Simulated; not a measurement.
## Single-point calculation, with input and output: Ga

System: Ga (I-43d, 6 atoms in the cell).
Method: DFT, r2SCAN, plane waves, PAW, spin-polarised.

The structure derives from an entry of the Crystallography Open Database. Figures and captions count atoms from 1; the log counts them from 0 in places.

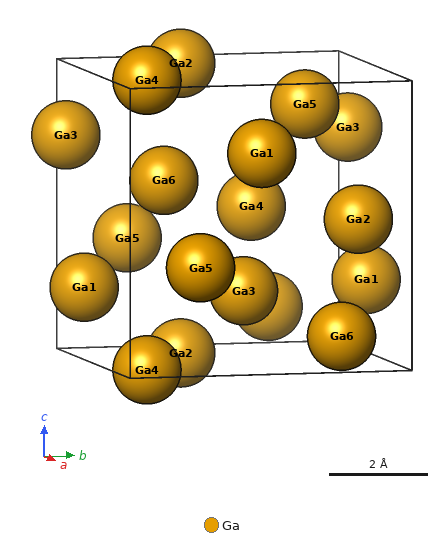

*The input geometry (spheres-only view of the cell 2 times as large as that of the calculation, set on its symmetry axes, seen slightly off an axis; atoms are numbered from 1 in the order of the input).*

**The input**
```yaml
crystal:
  lattice:
    - [-2.9936968135, 2.9936968135, 2.9936968135]
    - [2.9936968135, -2.9936968135, 2.9936968135]
    - [2.9936968135, 2.9936968135, -2.9936968135]
  atoms:
    - { symbol: Ga, position: [0.25, 0.625, 0.375] }
    - { symbol: Ga, position: [0.375, 0.25, 0.625] }
    - { symbol: Ga, position: [0.75, 0.875, 0.125] }
    - { symbol: Ga, position: [0.125, 0.75, 0.875] }
    - { symbol: Ga, position: [0.625, 0.375, 0.25] }
    - { symbol: Ga, position: [0.875, 0.125, 0.75] }
basis:
  ecutwfc: 500
kpoints:
  mp_grid: { grid: [8, 8, 8] }
hamiltonian:
  xc: r2scan
  pseudopotentials: { kind: paw, source: dft }
scf:
  occupations: { method: gaussian, width: 0.1 }
output:
  forces: true
  eigenvalues: true
  stress: true
magnetization:
  spin_polarized: true
```

Run on 1 thread of Arm Neoverse V1, 24 GiB of memory available, shared host.

Launch command:
```bash
dft run input.yaml --threads 1 --pin off --max-ram 2560MiB --backend cpu --events-out ev --progress --plain --runs-dir out
```

**The program's output**
```
Warning: basis.ecutwfc = 500 eV is below the records' recommended 1300 eV, and the density's cutoff is lower with it unless basis.ecutrho_ratio is high enough to keep the records' density cutoff: compare with a run at a higher cutoff
Engine: dft, aarch64-unknown-linux-gnu
Pseudopotentials: kind: paw
Pseudopotential: Ga, paw, valence charge 21, recommended cutoff 1300 eV (meta_gga), Ga.paw
Functional definition: r2SCAN
  parameter k0 = 0.174
  parameter k1 = 0.065
  parameter a1 = 4.9479
  exchange = r2scan_x(k0 = k0, k1 = k1, a1 = a1)
  correlation = r2scan_c
Crystal: 6 atoms, lattice volume = 107.321 Å³
Basis set: ecut = 500 eV, 2731 PW (Γ), exchange–correlation on 216×216×216 points (64 copies of the dense FFT grid, shifted against one another)
Bands: 76, of which v1, the nominal top of the filled ones, is band 63 counted from 1 (62 counted from 0)
Symmetry: 24 space group operations
Space group: I-43d (ITA 220), of the structure as read, at distance tolerance 4.8e-5 Å
k-points: 29 of 512 (time reversal used)
Non-local potential: Ga, projectors of the file, l = 0: 3, l = 1: 3, l = 2: 3, l = 3: 2
PAW form: soft (Blöchl's): semilocal exchange-correlation on the pseudo side does not see the compensation charge
PAW frozen core: Ga, regenerated for the run's functional (the file was generated under x = pbe(κ = 0.804, μ = 0.2195149727645171), c = pbe(β = 0.06672455060314922))
PAW one-centre angular grid: Ga, 590 points (default); XC on 160 Gauss nodes
Initial density: superposition of atomic densities (chi_scale 0.1, normalization cell)
Initial wavefunctions: pseudopotential atomic-orbital guess
Functional: x = r2scan, c = r2scan; τ floored in thin density (d = 2e-4 eV/Å³)
SCF iter   1: F=—  HF=-50411.082600 eV  |F-HF|=—  |Δ(HF+E_count)|=         —  Δρ=1.28e-1 (↑1.28e-1 ↓1.28e-1)  dr2=1.37e1  dr2_τ=8.56e0  dr2_m=0.00e0  M=0.000 μB ∫|m|=0.000 μB  β_m=0.30  ethr=3.10e-3  ⟨swp⟩=5.7  Hψ=7734  notcnv=0  defer=22
preconditioner: auto → Kerker (q_TF=auto, 2.802 Å⁻¹)  [metal: Δε(μ)=0.066 eV  Ē_g=16.549 eV  σ=0.100 eV  W_gap=0.34  n_scr=42 (ndim 8)  ℏωp=31.7 eV  f_vac=0.000  D(μ)=2.72/eV (n_scr^D=18)]
spin=Collinear: Kerker preconditioning applied to the charge; magnetization (m = ρ↑ − ρ↓) channel mixes plain (no charge-response kernel on spin).
SCF iter   2: F=—  HF=-50406.757992 eV  |F-HF|=—  |Δ(HF+E_count)|=    4.32e0  Δρ=5.45e-2 (↑5.45e-2 ↓5.45e-2)  dr2=1.78e0  dr2_τ=8.41e-1  dr2_m=0.00e0  M=0.000 μB ∫|m|=0.000 μB  β_m=0.39  ethr=3.10e-3  ⟨swp⟩=2.0  Hψ=4570  notcnv=0  defer=186
SCF iter   3: F=—  HF=-50404.130923 eV  |F-HF|=—  |Δ(HF+E_count)|=    2.63e0  Δρ=2.55e-2 (↑2.25e-2 ↓2.55e-2)  dr2=2.26e-1  dr2_τ=2.46e-1  dr2_m=2.59e-1  M=3.306 μB ∫|m|=3.306 μB  ethr=1.41e-3  ⟨swp⟩=2.0  Hψ=3882  notcnv=0  defer=186
Mixer restart at iter 3: flushing history
SCF iter   4: F=—  HF=-50406.079162 eV  |F-HF|=—  |Δ(HF+E_count)|=         —  Δρ=2.24e-2 (↑2.24e-2 ↓2.05e-2)  dr2=2.34e-1  dr2_τ=2.44e-1  dr2_m=1.37e-1  M=1.024 μB ∫|m|=1.082 μB  β_m=0.39  ethr=1.79e-4  ⟨swp⟩=3.7  Hψ=8137  notcnv=0  defer=307
SCF iter   5: F=—  HF=-50406.368940 eV  |F-HF|=—  |Δ(HF+E_count)|=   2.90e-1  Δρ=1.50e-2 (↑1.50e-2 ↓1.41e-2)  dr2=1.32e-1  dr2_τ=1.08e-1  dr2_m=6.33e-2  M=0.847 μB ∫|m|=0.902 μB  β_m=0.69  ethr=1.79e-4  ⟨swp⟩=2.0  Hψ=5211  notcnv=0  defer=373
SCF iter   6: F=—  HF=-50406.816018 eV  |F-HF|=—  |Δ(HF+E_count)|=   4.47e-1  Δρ=3.97e-3 (↑2.27e-3 ↓3.97e-3)  dr2=1.08e-2  dr2_τ=6.96e-4  dr2_m=4.04e-3  M=0.195 μB ∫|m|=0.215 μB  β_m=0.62  ethr=1.05e-4  ⟨swp⟩=2.0  Hψ=5808  notcnv=0  defer=373
SCF iter   7: F=—  HF=-50406.823572 eV  |F-HF|=—  |Δ(HF+E_count)|=   7.55e-3  Δρ=1.78e-3 (↑1.42e-3 ↓1.78e-3)  dr2=2.01e-3  dr2_τ=6.39e-5  dr2_m=1.97e-3  M=0.142 μB ∫|m|=0.157 μB  β_m=0.81  ethr=8.58e-6  ⟨swp⟩=2.0  Hψ=5825  notcnv=0  defer=373
Mixer restart at iter 7: flushing history
SCF iter   8: F=—  HF=-50406.833245 eV  |F-HF|=—  |Δ(HF+E_count)|=         —  Δρ=2.94e-4 (↑2.94e-4 ↓2.94e-4)  dr2=6.61e-5  dr2_τ=8.86e-6  dr2_m=0.00e0  M=0.000 μB ∫|m|=0.000 μB  β_m=0.81  ethr=1.60e-6  ⟨swp⟩=4.8  Hψ=5257  notcnv=0  defer=84
SCF iter   9: F=—  HF=-50406.833341 eV  |F-HF|=—  |Δ(HF+E_count)|=   9.68e-5  Δρ=8.19e-5 (↑8.19e-5 ↓8.19e-5)  dr2=1.13e-5  dr2_τ=4.34e-7  dr2_m=0.00e0  M=0.000 μB ∫|m|=0.000 μB  β_m=0.76  ethr=5.24e-8  ⟨swp⟩=2.0  Hψ=4213  notcnv=0  defer=90
SCF iter  10: F=—  HF=-50406.833342 eV  |F-HF|=—  |Δ(HF+E_count)|=   8.80e-7  Δρ=3.90e-5 (↑3.90e-5 ↓3.90e-5)  dr2=1.83e-6  dr2_τ=1.53e-7  dr2_m=0.00e0  M=0.000 μB ∫|m|=0.000 μB  β_m=0.87  ethr=8.97e-9  ⟨swp⟩=2.0  Hψ=3685  notcnv=0  defer=90
SCF iter  11: F=—  HF=-50406.833345 eV  |F-HF|=—  |Δ(HF+E_count)|=   2.27e-6  Δρ=9.71e-6 (↑9.71e-6 ↓9.71e-6)  dr2=2.65e-7  dr2_τ=1.03e-8  dr2_m=0.00e0  M=0.000 μB ∫|m|=0.000 μB  β_m=0.94  ethr=1.46e-9  ⟨swp⟩=2.0  Hψ=3165  notcnv=0  defer=90
SCF iter  12: F=-50406.833345 eV  HF=-50406.833345 eV  |F-HF|=2.53e-8  |Δ(HF+E_count)|=   4.97e-7  Δρ=2.88e-6 (↑2.88e-6 ↓2.88e-6)  dr2=2.14e-8  dr2_τ=7.69e-10  dr2_m=0.00e0  M=0.000 μB ∫|m|=0.000 μB  ethr=7.94e-11  ⟨swp⟩=8.2  Hψ=8363  notcnv=0
SCF 1 converged in 12 iterations: F = -50406.833345 eV  dr2 = 2.14e-8
  greatest PAW one-centre occupation: 0.996 electrons in one spin orbital (limit 2), on the Ga atom at site 3 (counted from 0), in its partial waves of l = 0
```

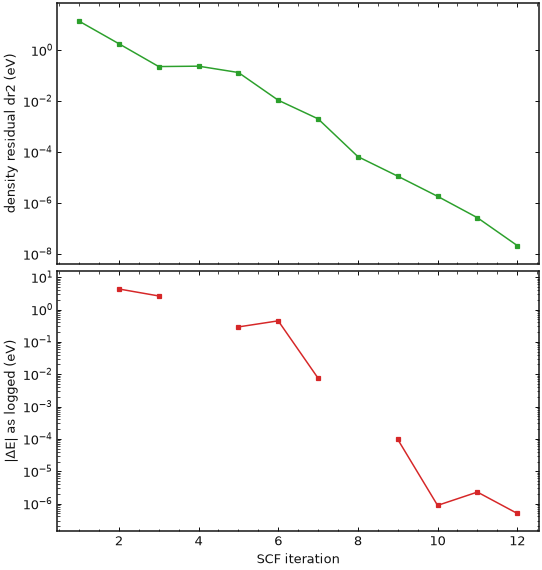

*Convergence of the self-consistent field: density residual dr2 and size of the energy change against the SCF iteration.*

The residual falls almost steadily, with no more than small rises.

```
SCF converged after 12 iterations
Magnetization: 0.0000 μB (63.0000 up, 63.0000 down)
Absolute magnetization: 0.0000 μB (∫|ρ↑−ρ↓|)
Spin contamination: 0.0000 ħ² per cell (⟨S²⟩ above its minimum at these occupations)
Per-site moments (μB) at R_I (Å): [(0.0, 1.1551431164618695), (0.0, 1.1551431164618695), (0.0, 1.1551431164618693), (0.0, 1.1551431164618693), (0.0, 1.1551431164618693), (0.0, 1.1551431164618693)]
Free energy (F): -50406.833345 eV
Harris-Foulkes:  -50406.833345 eV  (|F-HF|=2.53e-8)
Internal energy: -50406.819040 eV  (E = F + TS)
E sigma→0 (E₀):  -50406.826192 eV
Entropy (-TS):   -0.014305 eV (-2.384 meV/atom)
Fermi energy:    12.080483 eV
--- Per-component energies (eV) ---
  E_band       = -4891.862457
  E_kinetic    = 5274.352820
  E_local      = -50453.679144  (includes V_loc(G=0)·N_el)
  E_nonlocal   = 10298.334233
  E_hartree    = 18898.687518
  E_xc         = -957.950130
  E_vxc        = -1445.067442  (∫ρ·V_xc dr)
  E_paw        = -12519.169520  (= ΣΔE_a)
  E_vpaw       = -6490.036149  (= ΣTr[D̂ρ^β])
  E_aug_tail   = 0.001367  (compensation charges beyond the density's cutoff)
  E_vtau       = 126.862388  (kinetic-family band-sum trace: ∫τ·v_τ [+ j·A + Jᵃ·Aᵃ] dr)
  E_ewald      = -20945.540679
  E_core_change = -1.855505  (= ΣΔE_core)
  E_smearing   = -0.014305  (= −TS)
  E_closure    = -0.000000  (closes the sum)
  Σ components = -50406.833345   (vs F -50406.833345, Δ=0.00e0)
--- Forces (eV/Å), atoms counted from 1 ---
  atom   1  Ga     0.00000000    -0.00000000    -0.00000000
  atom   2  Ga    -0.00000000     0.00000000     0.00000000
  atom   3  Ga     0.00000000     0.00000000    -0.00000000
  atom   4  Ga    -0.00000000    -0.00000000    -0.00000000
  atom   5  Ga    -0.00000000     0.00000000     0.00000000
  atom   6  Ga    -0.00000000     0.00000000     0.00000000
  max |Σ_I F_I| component: 1.04e-16 eV/Å
--- Stress (GPa, compression-positive) ---
        0.733916       0.000000       0.000000
        0.000000       0.733916       0.000000
        0.000000       0.000000       0.733916
  P = ⅓ Tr σ = 0.7339 GPa (7.339 kbar)
--- Band table (eV; the first three rows and the last of 58) ---
  k-point 0 ↑: bands = ["-138.8137", "-138.8132", "-138.8132", "-138.8132", "-138.8131", "-138.8131", "-87.6220", "-87.6220", "-87.6220", "-87.6215", "-87.6215", "-87.6215", "-87.6168", "-87.6040", "-87.6040", "-87.6040", "-87.5958", "-87.5958", "-87.5958", "-87.5794", "-87.5794", "-87.5794", "-87.5760", "-87.5760", "-3.7601", "-3.7601", "-3.7601", "-3.6949", "-3.6638", "-3.6638", "-3.6638", "-3.6037", "-3.6037", "-3.6037", "-3.5381", "-3.5381", "-3.5381", "-3.5376", "-3.5376", "-3.4305", "-3.4305", "-3.4305", "-3.3961", "-3.3961", "-3.3469", "-3.2369", "-3.1727", "-3.1727", "-3.1629", "-3.1629", "-3.1629", "-3.0818", "-3.0818", "-3.0818", "0.2664", "8.0616", "8.0616", "8.0616", "9.0024", "9.0024", "9.6608", "9.6608", "9.6608", "10.0842", "10.0842", "10.0842", "10.1877", "17.6326", "17.6326", "17.6326", "18.6302", "18.6302", "20.0065", "24.2062", "24.2062", "24.2062"]
  k-point 1 ↑: bands = ["-138.8136", "-138.8133", "-138.8132", "-138.8132", "-138.8131", "-138.8130", "-87.6292", "-87.6290", "-87.6222", "-87.6208", "-87.6191", "-87.6142", "-87.6134", "-87.6100", "-87.6044", "-87.6023", "-87.5890", "-87.5867", "-87.5845", "-87.5812", "-87.5806", "-87.5796", "-87.5766", "-87.5723", "-3.8259", "-3.7789", "-3.7737", "-3.7444", "-3.7125", "-3.6390", "-3.6242", "-3.6082", "-3.5698", "-3.5537", "-3.5461", "-3.5372", "-3.5369", "-3.5202", "-3.4849", "-3.4200", "-3.4146", "-3.3517", "-3.3509", "-3.3004", "-3.2754", "-3.2610", "-3.2309", "-3.2019", "-3.1631", "-3.1410", "-3.1071", "-3.0845", "-3.0679", "-3.0202", "0.4049", "6.9986", "7.6426", "7.6913", "8.3429", "8.5520", "9.4133", "9.7012", "10.4049", "10.4577", "11.0555", "11.0737", "11.7943", "16.0961", "16.4234", "17.7295", "19.0811", "20.3114", "21.1269", "22.7807", "22.9194", "23.3565"]
  k-point 2 ↑: bands = ["-138.8136", "-138.8133", "-138.8133", "-138.8133", "-138.8130", "-138.8130", "-87.6291", "-87.6283", "-87.6229", "-87.6192", "-87.6171", "-87.6146", "-87.6135", "-87.6106", "-87.6051", "-87.6002", "-87.5924", "-87.5894", "-87.5845", "-87.5829", "-87.5818", "-87.5801", "-87.5800", "-87.5773", "-3.8516", "-3.7665", "-3.7226", "-3.6943", "-3.6781", "-3.6156", "-3.6122", "-3.6013", "-3.5747", "-3.5511", "-3.5420", "-3.5184", "-3.4905", "-3.4861", "-3.4519", "-3.4125", "-3.4023", "-3.3820", "-3.3465", "-3.3230", "-3.3173", "-3.3053", "-3.2818", "-3.2198", "-3.2086", "-3.1696", "-3.1546", "-3.1504", "-3.0748", "-3.0523", "0.8222", "5.2906", "7.0992", "7.1498", "7.7919", "7.8928", "9.7359", "9.9843", "11.7707", "11.7936", "12.1693", "12.5089", "14.0747", "14.4436", "15.3141", "17.9549", "19.4185", "20.2936", "20.5100", "21.5505", "22.0944", "22.1952"]
  k-point 28 ↓: bands = ["-138.8133", "-138.8133", "-138.8133", "-138.8133", "-138.8133", "-138.8133", "-87.6175", "-87.6175", "-87.6175", "-87.6175", "-87.6175", "-87.6175", "-87.6084", "-87.6084", "-87.5921", "-87.5921", "-87.5921", "-87.5921", "-87.5921", "-87.5921", "-87.5831", "-87.5831", "-87.5831", "-87.5831", "-3.7303", "-3.7303", "-3.5301", "-3.5301", "-3.5301", "-3.5301", "-3.5301", "-3.5301", "-3.4476", "-3.4476", "-3.4476", "-3.4476", "-3.4476", "-3.4476", "-3.4085", "-3.4085", "-3.4085", "-3.4085", "-3.3737", "-3.3737", "-3.3737", "-3.3737", "-3.3737", "-3.3737", "-3.1189", "-3.1189", "-3.1189", "-3.1189", "-3.1189", "-3.1189", "4.7312", "4.7312", "4.7312", "4.7312", "4.7312", "4.7312", "13.5110", "13.5110", "13.8169", "13.8169", "13.8169", "13.8169", "13.8169", "13.8169", "20.2457", "20.2457", "20.2457", "20.2457", "21.3593", "21.3593", "21.3593", "21.3593"]
```

**Results in brief**

- outcome: converged
- space group (tolerance 0.01 Å): I-43d (220)
- electrons treated: 126
- free energy: −50406.8333 eV
- Fermi energy: 12.080 eV
- gap on the k-point mesh: none (metallic)
- net moment of the cell: 0.00 μB
- integrated absolute moment: 0.00 μB
- pressure: 0.73 GPa
- largest force (length of the vector): under 0.001 eV/Å
- wall time: 94 s
- peak memory: 1.2 GiB

**Remarks**

Settings chosen away from the usual ones: hamiltonian.pseudopotentials set to {"kind": "paw", "source": "dft"}; magnetization set to {"spin_polarized": true}. These settings are looser than, or depart from, a standard set-up, so the numbers are not reference values for this system. Warnings of the run: the cutoff is below the recommended one; spin is on but no starting moments are given; the state was not tested for a lower one.
